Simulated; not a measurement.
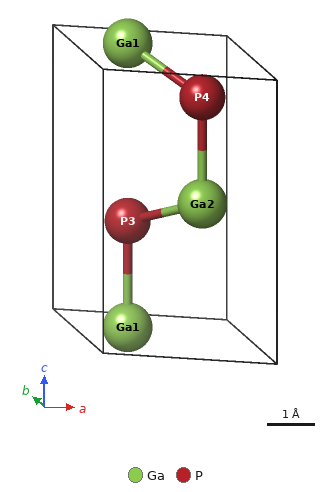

The input geometry (ball-and-stick view of the cell of the calculation, seen slightly off an axis; atoms are numbered from 1 in the order of the input). Near neighbours in the crystal (not all of them lie inside the picture): Ga has 4 P at 2.37 to 2.38 Å; P has 4 Ga at 2.37 to 2.38 Å.

## Single-point calculation, with input and output: GaP

GaP (P6₃mc, 4 atoms in the cell), computed with DFT PBE, scalar-relativistic, plane waves, PAW, no spin polarisation.

The structure derives from a Materials Project entry. It belongs to a series of runs on one base structure; here: the second end member. Figures and captions count atoms from 1; the log counts them from 0 in places.

### Input file
```yaml
crystal:
  lattice:
    - [3.8712754125, 0.0, 0.0]
    - [-1.9356377063, 3.3526228522, 0.0]
    - [0.0, 0.0, 6.3540117167]
  atoms:
    - { symbol: Ga, position: [0.3333333333, 0.6666666667, 4.6839e-05] }
    - { symbol: Ga, position: [0.6666666667, 0.3333333333, 0.500046839] }
    - { symbol: P, position: [0.3333333333, 0.6666666667, 0.374953161] }
    - { symbol: P, position: [0.6666666667, 0.3333333333, 0.874953161] }
basis:
  ecutwfc: 420
kpoints:
  mp_grid: { grid: [6, 6, 4] }
hamiltonian:
  xc: pbe
scf:
  occupations: { method: gaussian, width: 0.1 }
output:
  forces: true
  stress: true
  eigenvalues: true
```

Run as:
```bash
dft run input.yaml --threads 2 --pin off --max-ram 5120MiB --backend cpu --events-out ev --progress --plain --runs-dir out
```

### Log
```
Engine: dft, aarch64-unknown-linux-gnu
Pseudopotentials: kind: paw
Pseudopotential: Ga, paw, valence charge 13, recommended cutoff 420 eV (normal), Ga.paw
Pseudopotential: P, paw, valence charge 5, recommended cutoff 420 eV (normal), P.paw
Functional definition: PBE
  parameter kappa = 0.804
  parameter beta = 0.06672455060314922
  exchange = pbe_x(kappa = kappa, mu = beta*pi^2/3)
  correlation = pbe_c(beta = beta)
Crystal: 4 atoms, lattice volume = 82.468 Å³
Basis set: ecut = 420 eV, 1641 PW (Γ), exchange–correlation on 54×54×90 points (8 copies of the dense FFT grid, shifted against one another)
Bands: 22, of which v1, the nominal top of the filled ones, is band 18 counted from 1 (17 counted from 0)
Symmetry: 12 space group operations
Space group: P63mc (ITA 186), of the structure as read, at distance tolerance 4.4e-5 Å
k-points: 21 of 144 (time reversal used)
Non-local potential: Ga, projectors of the file, l = 0: 2, l = 1: 2, l = 2: 3, l = 3: 1
Non-local potential: P, projectors of the file, l = 0: 2, l = 1: 2, l = 2: 2
PAW form: soft (Blöchl's): semilocal exchange-correlation on the pseudo side does not see the compensation charge
PAW one-centre angular grid: Ga, 590 points (default); XC on 64 Gauss nodes
PAW one-centre angular grid: P, 110 points (default); XC on 64 Gauss nodes
Initial density: superposition of atomic densities (neutral atoms: chi_scale 0, normalization atom), corrected by the library's trained network
Initial wavefunctions: pseudopotential atomic-orbital guess
Functional: x = pbe(κ = 0.804, μ = 0.2195149727645171), c = pbe(β = 0.06672455060314922)
SCF iter   1: F=—  HF=-9079.065836 eV  |F-HF|=—  |Δ(HF+E_count)|=         —  Δρ=1.31e-3  dr2=1.90e-3  ethr=1.77e-3  ⟨swp⟩=6.1  Hψ=2296  notcnv=0
preconditioner: auto → Resta (q_TF=auto, 2.376 Å⁻¹)  ε∞=4.1  [insulator: Δε(μ)=1.269 eV  Ē_g=13.856 eV  σ=0.100 eV  W_gap=1.00  n_scr=22 (ndim 8)  ℏωp=24.5 eV  f_vac=0.025  D(μ)=0.00/eV (n_scr^D=0)  ε∞_Penn≈4.1]
SCF iter   2: F=—  HF=-9079.062857 eV  |F-HF|=—  |Δ(HF+E_count)|=   2.98e-3  Δρ=8.35e-4  dr2=4.33e-4  ethr=5.28e-6  ⟨swp⟩=2.8  Hψ=1062  notcnv=0
SCF iter   3: F=—  HF=-9079.062749 eV  |F-HF|=—  |Δ(HF+E_count)|=   1.08e-4  Δρ=3.52e-4  dr2=1.31e-4  ethr=1.20e-6  ⟨swp⟩=2.0  Hψ=684  notcnv=0
SCF iter   4: F=—  HF=-9079.062814 eV  |F-HF|=—  |Δ(HF+E_count)|=   6.47e-5  Δρ=1.42e-4  dr2=2.17e-5  ethr=3.63e-7  ⟨swp⟩=2.0  Hψ=590  notcnv=0
SCF iter   5: F=—  HF=-9079.062842 eV  |F-HF|=—  |Δ(HF+E_count)|=   2.79e-5  Δρ=4.55e-5  dr2=1.90e-6  ethr=6.03e-8  ⟨swp⟩=3.0  Hψ=857  notcnv=0
SCF iter   6: F=-9079.062844 eV  HF=-9079.062844 eV  |F-HF|=3.86e-9  |Δ(HF+E_count)|=   2.24e-6  Δρ=9.56e-6  dr2=4.68e-8  ethr=2.78e-10  ⟨swp⟩=5.8  Hψ=2508  notcnv=0
SCF 1 converged in 6 iterations: F = -9079.062844 eV  dr2 = 4.68e-8
  greatest PAW one-centre occupation: 0.994 electrons in one spin orbital (limit 2), on the Ga atom at site 0 (counted from 0), in its partial waves of l = 2
```

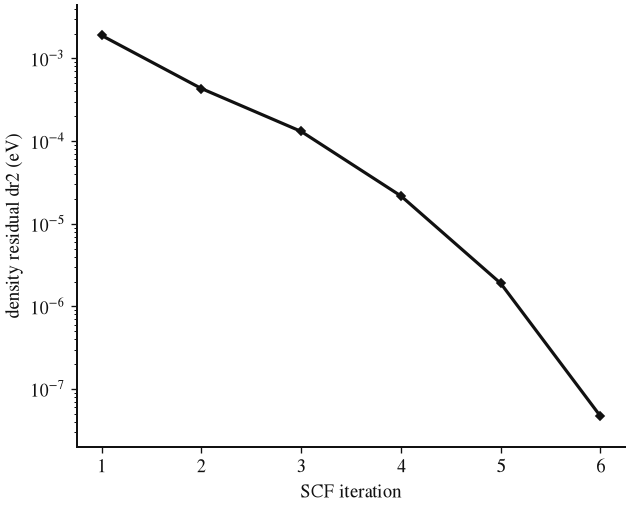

Convergence of the self-consistent field: density residual dr2 against the SCF iteration. The residual falls at every step.

```
SCF converged after 6 iterations
Free energy (F): -9079.062844 eV
Harris-Foulkes:  -9079.062844 eV  (|F-HF|=3.86e-9)
Internal energy: -9079.062844 eV  (E = F + TS)
E sigma→0 (E₀):  -9079.062844 eV
Fermi energy:    7.581983 eV
--- Per-component energies (eV) ---
  E_band       = -123.248494
  E_kinetic    = 371.587935
  E_local      = -4430.936194  (includes V_loc(G=0)·N_el)
  E_nonlocal   = 917.791149
  E_hartree    = 2047.184800
  E_xc         = -260.972902
  E_vxc        = -237.293937  (∫ρ·V_xc dr)
  E_paw        = -5117.154244  (= ΣΔE_a)
  E_vpaw       = -838.756485  (= ΣTr[D̂ρ^β])
  E_aug_tail   = -0.000200  (compensation charges beyond the density's cutoff)
  E_ewald      = -2606.563187
  E_smearing   = -0.000000  (= −TS)
  E_closure    = 0.000000  (closes the sum)
  Σ components = -9079.062844   (vs F -9079.062844, Δ=0.00e0)
--- Forces (eV/Å), atoms counted from 1 ---
  atom   1  Ga    -0.00000000     0.00000000     0.02486292
  atom   2  Ga     0.00000000    -0.00000000     0.02486292
  atom   3  P     -0.00000000     0.00000000    -0.02487152
  atom   4  P      0.00000000    -0.00000000    -0.02487152
  max |Σ_I F_I| component: 1.72e-5 eV/Å
--- Stress (GPa, compression-positive) ---
        0.850352       0.000000       0.000000
        0.000000       0.850352      -0.000000
        0.000000      -0.000000       1.173443
  P = ⅓ Tr σ = 0.9580 GPa (9.580 kbar)
--- Band table (eV; the first three rows and the last of 21) ---
  k-point 0: bands = ["-7.7299", "-7.6516", "-7.6470", "-7.6470", "-7.6332", "-7.6332", "-7.5670", "-7.5670", "-7.5476", "-7.5476", "-5.5089", "-3.4988", "0.3295", "5.7184", "5.7184", "6.8073", "6.9411", "6.9411", "8.2175", "8.6565", "10.5929", "10.5929"]
  k-point 1: bands = ["-7.7190", "-7.6638", "-7.6454", "-7.6454", "-7.6357", "-7.6357", "-7.5637", "-7.5637", "-7.5500", "-7.5500", "-5.3121", "-3.9730", "1.1683", "5.1932", "5.8632", "5.8632", "6.7149", "6.7149", "8.4201", "9.5239", "10.8015", "10.8015"]
  k-point 2: bands = ["-7.6920", "-7.6920", "-7.6410", "-7.6410", "-7.6410", "-7.6410", "-7.5564", "-7.5564", "-7.5564", "-7.5564", "-4.7527", "-4.7527", "3.0081", "3.0081", "6.2508", "6.2508", "6.2508", "6.2508", "8.9930", "8.9930", "11.3493", "11.3493"]
  k-point 20: bands = ["-7.7393", "-7.7393", "-7.6142", "-7.6142", "-7.6113", "-7.6113", "-7.5609", "-7.5609", "-7.5592", "-7.5592", "-2.8024", "-2.8024", "0.3383", "0.3383", "3.0888", "3.0888", "5.2734", "5.2734", "9.4311", "9.4311", "11.8101", "11.8101"]
```

### Summary

```tsv
quantity	value
outcome	converged
space group (tolerance 0.01 Å)	P6₃mc (186)
electrons treated	36
free energy	−9079.0628 eV
Fermi energy	7.582 eV
gap on the k-point mesh	1.28 eV
pressure	0.96 GPa
largest force (length of the vector)	0.025 eV/Å
hardware	2 threads of Arm Neoverse V1, 24 GiB of memory available, shared host
wall time	2 s (CPU time 3.9 s)
peak memory	0.31 GiB
```
